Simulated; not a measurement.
# SrLi2SnS4: what the settings do to the optical spectrum, part 2 of 2

Aim: to see which settings the spectrum of SrLi2SnS4 depends on, and what each costs.

DFT, LDA, plane-wave PAW, default files, scalar-relativistic, independent-particle optical response without local fields.

So far. Step 6 (Scissors of 1.6 eV): ε∞ goes from 6.04 to 4.94, the least direct gap goes from 2.46 to 4.06 eV, the onset goes from 2.84 to 4.41 eV and the main peak goes from 5.33 to 6.93 eV, at about the same cost.

**7. Scissors of 2 eV**

File input.yaml:

```yaml
crystal:
  lattice:
    - [-3.3295, 3.3295, 3.959]
    - [3.3295, -3.3295, 3.959]
    - [3.3295, 3.3295, -3.959]
  atoms:
    - { symbol: Sn, position: [0.0, 0.0, 0.0] }
    - { symbol: Sr, position: [0.5, 0.5, 0.0] }
    - { symbol: S, position: [0.37794, 0.96474, 0.0] }
    - { symbol: S, position: [0.62206, 0.62206, 0.5868] }
    - { symbol: S, position: [0.96474, 0.37794, 0.0] }
    - { symbol: S, position: [0.03526, 0.03526, 0.4132] }
    - { symbol: Li, position: [0.75, 0.25, 0.5] }
    - { symbol: Li, position: [0.25, 0.75, 0.5] }
kpoints:
  mp_grid: { grid: [5, 5, 5] }
scf:
  occupations: { method: fixed }
hamiltonian:
  xc: lda
  pseudopotentials: { kind: paw }
output:
  optics:
    e_range: [0, 14]
    de: 0.05
    sigma: 0.1
    scissors: 2.0
    nscf_kmesh: { grid: [6, 6, 6] }
    bands: { spectra_wanted_up_to: 14 }
```

Command:

```bash
dft run input.yaml --threads 4 --pin off --max-ram 8192MiB --backend cpu --events-out ev --progress --plain --runs-dir out
```

Numbers of over 12 decimals in the logs are rounded to 6 here.

Log:

```text
[...]
Crystal: 8 atoms, lattice volume = 175.551 Å³
Basis set: ecut = 420 eV, 3445 PW (Γ)
Bands: 35, of which v1, the nominal top of the filled ones, is band 27 counted from 1 (26 counted from 0)
[...]
k-points: 18 of 125 (time reversal used)
[...]
SCF 1 converged in 10 iterations: F = -13215.430570 eV  dr2 = 1.19e-12
[...]
SCF converged after 10 iterations
Free energy (F): -13215.430570 eV
[...]
Fermi energy:    4.767256 eV
[...]
(head of the table of spectra)
# eps_inf(xx yy zz) = 4.798670 4.798670 4.644782
# eps_inf_bands = all
# eps_inf_summed_bands(xx yy zz) = 4.752218 4.752218 4.596200
# eps_inf_completed(xx yy zz) = 4.798670 4.798670 4.644782
# k_sum = mesh_cells
# eps2_relative_error = 0.0005
# eps_inf_relative_error = 0.0040
# f_sum_n_eff(xx yy zz) = 36.641249 36.641249 36.409659 of n_electrons = 54.000000
# f_sum_n_eff_momentum_only(xx yy zz) = 41.718213 41.718213 41.495119
# n_bands = 71
# n_bands_set_by = photon_energy
# valid_up_to_ev = 19.895772
# evaluated_top_ev = 65.100000
# all_electron_strengths = true
# band_completion = completed
# lanczos_steps = 7
# wanted_up_to_ev = 14.000000
# change_inside_cells = 0.0001 (estimated)
```

Wall time 2.1 min (4 threads of Intel Xeon at 2.50GHz (Skylake/Cascade Lake), shared host); peak memory 1.7 GiB.

Numbers from this step:

| Quantity | Value |
| --- | --- |
| electronic dielectric constant ε∞, mean over x, y and z (by symmetry where fewer were run) | 4.747 |
| absorption onset, first axis (α over 10⁴ cm⁻¹, or the direct gap if that lies higher) | 4.808 eV |
| main peak of Im epsilon, first axis | 7.332 eV |
| least direct gap on the mesh | 4.455 eV |
| bands summed | 71 |
| spectra valid up to | 19.90 eV |
| electrons in the f-sum | 36.64 |

The Im ε, E ∥ x or y has structure finer than the step of the table below, so its rows give means over 1 eV, whole bins alone (the curve runs from 0 to 14 eV). Peaks (eV: height): base run 3.4: 8.21, 5.3: 12.1; scissors of 2 eV 5.3: 8.21, 7.3: 12.1.

The runs together, line E ∥ x or y. Table of Im ε, E ∥ x or y by photon energy; means over each step:

```csv
photon energy (eV),base run,scissors of 2 eV
2,4.6e-5,0
3,2.81,0
4,4.38,4.6e-5
5,8.90,2.81
6,8.67,4.38
7,6.44,8.90
8,4.25,8.67
9,3.25,6.44
10,2.91,4.25
11,2.38,3.25
12,1.22,2.91
13,0.744,2.38
```

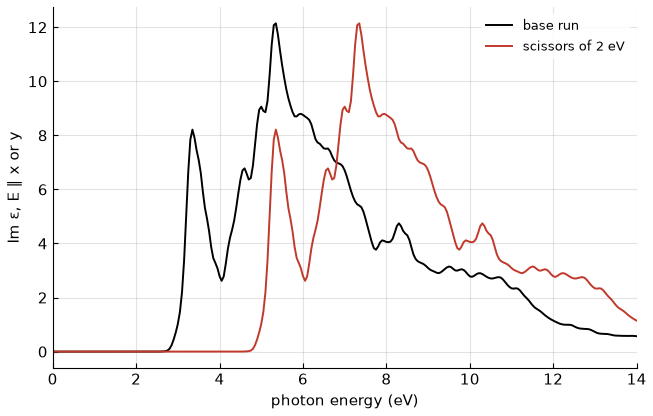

Im ε, E ∥ x or y against photon energy.

ε∞ goes from 6.04 to 4.75, the least direct gap goes from 2.46 to 4.46 eV, the onset goes from 2.84 to 4.81 eV and the main peak goes from 5.33 to 7.33 eV, at about the same cost.

**8. Cost and result**

Times are for 4 threads of Intel Xeon at 2.50GHz (Skylake/Cascade Lake), shared host. The series side by side:

```csv
no.,run,least direct gap on the mesh (eV),"absorption onset, first axis (α over 10⁴ cm⁻¹, or the direct gap if that lies higher) (eV)","electronic dielectric constant ε∞, mean over x, y and z (by symmetry where fewer were run)","main peak of Im epsilon, first axis (eV)",time,memory (GiB)
1,spectrum,2.455,2.843,6.038,5.332,2.3 min,1.7
2,scissors of 0.4 eV,2.855,3.233,5.705,5.732,2.2 min,1.7
3,scissors of 0.8 eV,3.255,3.624,5.417,6.132,2.1 min,1.7
4,scissors of 1.2 eV,3.655,4.018,5.166,6.532,2.2 min,1.6
5,scissors of 1.6 eV,4.055,4.413,4.945,6.932,2.2 min,1.7
6,scissors of 2 eV,4.455,4.808,4.747,7.332,2.1 min,1.7
```

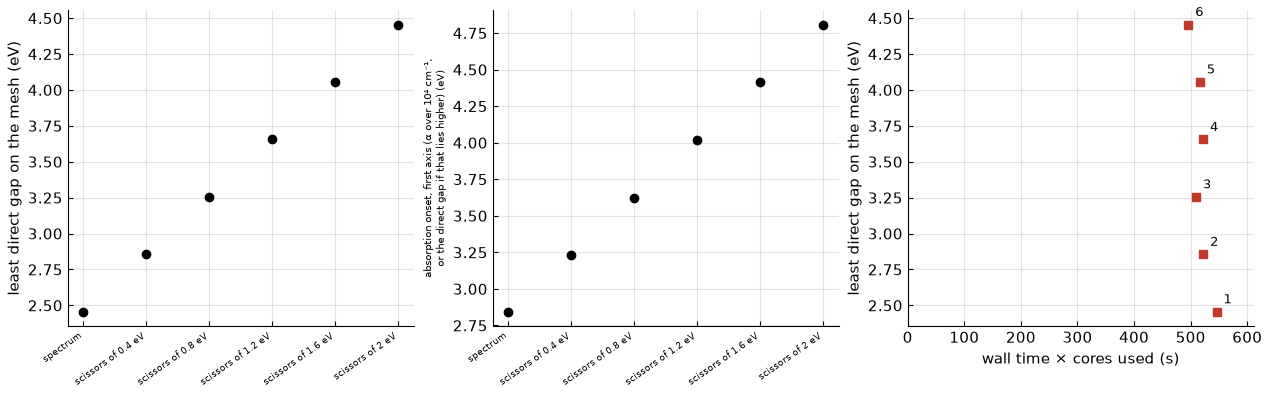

The series as plots; the last panel sets the first result against cost, with the runs numbered as in the table.

**9. What came out**

```json
{
  "electronic dielectric constant ε∞, mean over x, y and z (by symmetry where fewer were run) (independent particles)": "6.04",
  "absorption onset, first axis (α over 10⁴ cm⁻¹, or the direct gap if that lies higher)": "2.84 eV",
  "main peak of Im epsilon, first axis": "5.33 eV",
  "photocurrent from vertical transitions in a film 500 nm thick on a perfect mirror (two passes), AM1.5G, no front reflection, all carriers collected": "3.06 mA/cm²"
}
```

ε∞ moves most in “scissors of 2 eV” (-21 %), “scissors of 1.6 eV” (-18 %) and “scissors of 1.2 eV” (-14 %). The absorption coefficient passes 10⁴ cm⁻¹ at 2.84 eV, inside the visible range. Across the runs of step 8 the least direct gap on the mesh runs from 2.46 eV (spectrum) to 4.46 eV (scissors of 2 eV). Excitons and phonon-assisted transitions are missing, and so are local fields; LDA gaps are as a rule too small, which pulls the onset down and ε∞ up. In the base run ε includes the program's bounded estimate of what the bands above those summed add. Spin-orbit coupling is left out although heavy atoms are present.

[Logs are printed without paths, hosts, clocks, repeated set-up lines and the standing remarks that a program may print on its own settings, such as how far it seeks lower states.]

[Hosts, paths, dates, database ids (printed as entryN), source tags and the programs' standing remarks are cut or masked in the printed files.]
